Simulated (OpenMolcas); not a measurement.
# V⁴⁺: multiconfigurational calculation

- system: V⁴⁺, among 6 point charges of −1 e at 2.19 Å, tetragonal octahedron (D4h), axial distortion 0.96, whose field is part of the energies.
- method: state-averaged CASSCF, active space 1 electron in the shell 3d, basis ANO-RCC-VDZP, DKH2 scalar Hamiltonian, spin-orbit coupling by RASSI with atomic mean-field integrals (OpenMolcas)

**The input**
```
&GATEWAY
Coord
1

V 0.0 0.0 0.0
Basis=ANO-RCC-VDZP
Group=XYZ
NoMove
AngMom=0.0 0.0 0.0
AMFI
XField
3 Angstrom 0
2.190000 0.000000 0.000000 -1.000000
0.000000 2.190000 0.000000 -1.000000
0.000000 0.000000 2.102400 -1.000000
&SEWARD
&RASSCF
FileOrb=start.orb
Symmetry=1
Spin=2
nActEl=1 0 0
Inactive=3 6
Ras2=5 0
CIRoot=5 5 1
SDav=5
CIMx=300
Iter=120 100
PrWF=0.3
OrbListing=Nothing
MaxOrb=0
>>> COPY $Project.JobIph JOB001
&RASSI
NrOfJobIphs=1 5
1 2 3 4 5
IphNames
JOB001
EJob
SpinOrbit
DIPRint=1.0
SOCoupling=1000.0
Subsets=2
Property=9
'ANGMOM' 1 'ANGMOM' 2 'ANGMOM' 3 'MLTPL  1' 1 'MLTPL  1' 2 'MLTPL  1' 3
'AMFI' 1 'AMFI' 2 'AMFI' 3
SOProperty=3
'ANGMOM' 1 'ANGMOM' 2 'ANGMOM' 3
```

The file start.orb holds starting orbitals from an earlier step. A driver script formed the levels outside the program, from RASSI's spin-orbit matrix and the active-space energies, averaged over the components of each term or state.

Run as:
```bash
OMP_NUM_THREADS=1 MOLCAS_MEM=1689 MOLCAS_PROJECT=a pymolcas a.inp > a.log  # once for each step of the input, in one work folder
```

**Output (extracts)**
```
--- SEWARD ---
Basis set label: V.ANO-RCC...5S4P2D1F.

      Electronic valence basis set:
      ------------------
      Associated Effective Charge  23.000000 au
      Associated Actual Charge     23.000000 au
      Nuclear Model: Point charge

      Shell  nPrim  nBasis  Cartesian Spherical Contaminant
         s      21       5        X
         p      15       4        X
         d      10       2                 X
         f       6       1                 X
                  Relativistic Douglas-Kroll-Hess integrals:
                    - DKH order of Hamiltonian: 2
                    - DKH order of Properties : 0
                  Atomic mean-field integrals
--- RASSCF ---
Wave function specifications:
      -----------------------------

      Number of closed shell electrons          18
      Number of electrons in active shells       1
      Max number of holes in RAS1 space          0
      Max nr of electrons in RAS3 space          0
      Number of inactive orbitals                9
      Number of active orbitals                  5
      Number of secondary orbitals              20
      Spin quantum number                      0.5
      State symmetry                             1
Orbital specifications:
      -----------------------

      Symmetry species                           1   2
                                                ag  au
      Frozen orbitals                            0   0
      Inactive orbitals                          3   6
      Active orbitals                            5   0
      RAS1 orbitals                              0   0
      RAS2 orbitals                              5   0
      RAS3 orbitals                              0   0
      Secondary orbitals                         7  13
      Deleted orbitals                           0   0
      Number of basis functions                 15  19
      Number of CSFs                             5
      Number of root(s) required                 5
      Iter CI   SX   CI       RASSCF       Energy    max ROT     max BLB   max BLB  Level Ln srch  Step   QN
          iter iter root      energy       change     param      element    value   shift minimum  type update
 Nr of preliminary CI iterations:   1
        1   1    6    0  -950.28882668    0.00E+00   3.40E-01*   6  12 2 -5.30E-01*  0.00   0.00    SX    NO
        2   1    5    0  -950.56142718   -2.73E-01*  5.48E-02    4  10 2  8.33E-02*  0.04   0.00    SX    NO
        3   1    5    0  -950.56535616   -3.93E-03* -2.55E-02    6  12 2 -1.23E-02*  0.00   0.00    SX    NO
        4   1    4    0  -950.56572885   -3.73E-04* -1.03E-02    4  10 2  5.02E-03*  0.02   0.00    SX    NO
        5   1    4    0  -950.56578418   -5.53E-05*  2.96E-03    6  12 2 -1.86E-03*  0.01   0.72    QN   YES
        6   1    3    0  -950.56579416   -9.98E-06*  1.21E-04    6  12 2 -1.95E-05   0.01   1.01    QN   YES
        7   1    3    0  -950.56579417   -2.85E-09   6.08E-05    6  10 1  9.49E-06   0.01   0.69    QN   YES
      Convergence after  7 iterations
        8   1    3    0  -950.56579417   -9.31E-10   6.08E-05    6  10 1 -1.26E-06   0.01   0.69    QN   YES
      Natural orbitals and occupation numbers for root  1
      sym 1:   1.000000   0.000000   0.000000  -0.000000   0.000000
      Natural orbitals and occupation numbers for root  2
      sym 1:   0.000000   0.000000   0.000000   1.000000   0.000000
      Natural orbitals and occupation numbers for root  3
      sym 1:   1.000000   0.000000   0.000000   0.000000   0.000000
::    RASSCF root number  1 Total energy:   -950.56952170
::    RASSCF root number  2 Total energy:   -950.56781175
::    RASSCF root number  3 Total energy:   -950.56781175
::    RASSCF root number  4 Total energy:   -950.56346965
::    RASSCF root number  5 Total energy:   -950.56035599
--- RASSI ---
SPIN-FREE ENERGIES:
  (Shifted by EMIN (a.u.) =       -950.5695217037)

 SF State       Relative EMIN(au)   Rel lowest level(eV)    D:o, cm**(-1)      L_eff

     1             0.0000000000        0.0000000000              0.0000         2.0
     2             0.0017099575        0.0465303143            375.2923         2.0
     3             0.0017099575        0.0465303143            375.2923         2.0
     4             0.0060520505        0.1646846847           1328.2716         2.0
     5             0.0091657156        0.2494118263           2011.6420         2.0
     Dipole printing threshold changed to   1.00000000E+00
Eigenvalues of complex Hamiltonian:
   -----------------------------------
  (Shifted by EMIN (a.u.) =       -950.5695217037)

 SO State       Relative EMIN(au)   Rel lowest level(eV)    D:o, cm**(-1)     J-value

     1            -0.0004775964        0.0000000000              0.0000         0.9
     2            -0.0004775964        0.0000000000              0.0000         0.9
     3             0.0009574470        0.0390495185            314.9556         1.7
     4             0.0009574470        0.0390495185            314.9556         1.7
     5             0.0024412704        0.0794264102            640.6172         2.0
     6             0.0024412704        0.0794264102            640.6172         2.0
     7             0.0063368997        0.1854318840           1495.6090         1.3
     8             0.0063368997        0.1854318840           1495.6090         1.3
     9             0.0093796605        0.2682296245           2163.4178         2.2
    10             0.0093796605        0.2682296245           2163.4178         2.2
Weights of the five most important spin-orbit-free states for each spin-orbit state.

 SO State  Total energy (au)           Spin-free states, spin, and weights
 -------------------------------------------------------------------------------------------------------
    1        -0.000478       1 0.5  0.8656    2 0.5  0.0491    3 0.5  0.0491    4 0.5  0.0363    5 0.5  0.0000
    2        -0.000478       1 0.5  0.8656    2 0.5  0.0491    3 0.5  0.0491    4 0.5  0.0363    5 0.5  0.0000
    3         0.000957       3 0.5  0.4873    2 0.5  0.4873    5 0.5  0.0254    1 0.5  0.0000    4 0.5  0.0000
    4         0.000957       3 0.5  0.4873    2 0.5  0.4873    5 0.5  0.0254    1 0.5  0.0000    4 0.5  0.0000
    5         0.002441       2 0.5  0.4389    3 0.5  0.4389    1 0.5  0.1126    4 0.5  0.0096    5 0.5  0.0000
    6         0.002441       2 0.5  0.4389    3 0.5  0.4389    1 0.5  0.1126    4 0.5  0.0096    5 0.5  0.0000
    7         0.006337       4 0.5  0.9541    1 0.5  0.0219    2 0.5  0.0120    3 0.5  0.0120    5 0.5  0.0000
    8         0.006337       4 0.5  0.9541    1 0.5  0.0219    2 0.5  0.0120    3 0.5  0.0120    5 0.5  0.0000
    9         0.009380       5 0.5  0.9746    3 0.5  0.0127    2 0.5  0.0127    4 0.5  0.0000    1 0.5  0.0000
   10         0.009380       5 0.5  0.9746    3 0.5  0.0127    2 0.5  0.0127    4 0.5  0.0000    1 0.5  0.0000
 -------------------------------------------------------------------------------------------------------
```

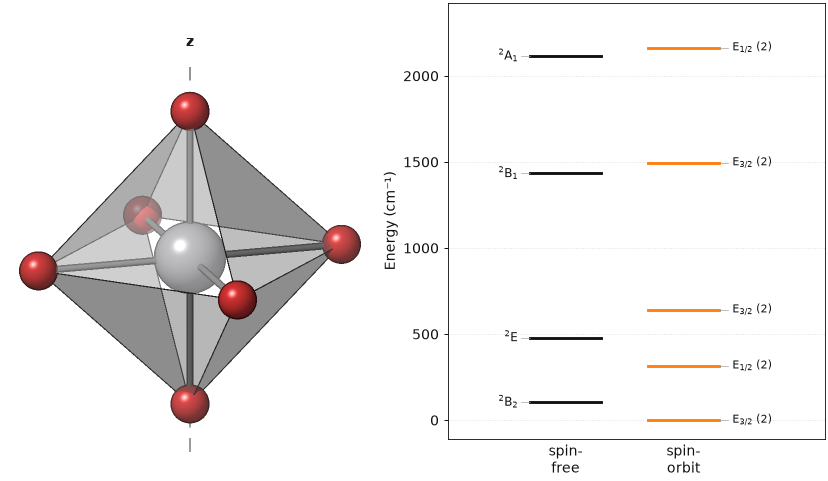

Fig. 1: V⁴⁺ (3d) among 6 point charges of −1 e at 2.19 Å, arranged as: tetragonal octahedron (D4h), axial distortion 0.96, with its levels. Labels give the representation in O, Td, D4 or D3 as the site allows (double group for half-integer spin) where it could be assigned and, in brackets, the degeneracy; spin-free states, where drawn, share the zero of the spin-orbit levels. The ground level is E₃/₂, a Kramers doublet, 100 % from states of spin multiplicity 2. Its principal g values are 0.01, 1.00 and 1.00, easy-plane. The next level lies at 315 cm⁻¹ (E₁/₂). The lowest spin-free state is ²B₂, from the free-ion D term; of the same spin there follow at 375 cm⁻¹ (²E), 1,330 cm⁻¹ (²B₁) and 2,010 cm⁻¹ (²A₁) above it.

**Summary**

- outcome: converged
- energy of the lowest spin-free term: −950.56952 hartree
- energy of the lowest spin-orbit level: −950.57000 hartree
- largest spread among components of a term: 0.0 cm⁻¹
- hardware: 1 thread of Intel Xeon @ 2.90GHz (Ice Lake), 64 GiB of memory available, shared host
- wall time: 1.7 s
- peak memory: 0.35 GiB

**Remarks**

To bear in mind: point charges lack covalency, field too small at true ligand charges.
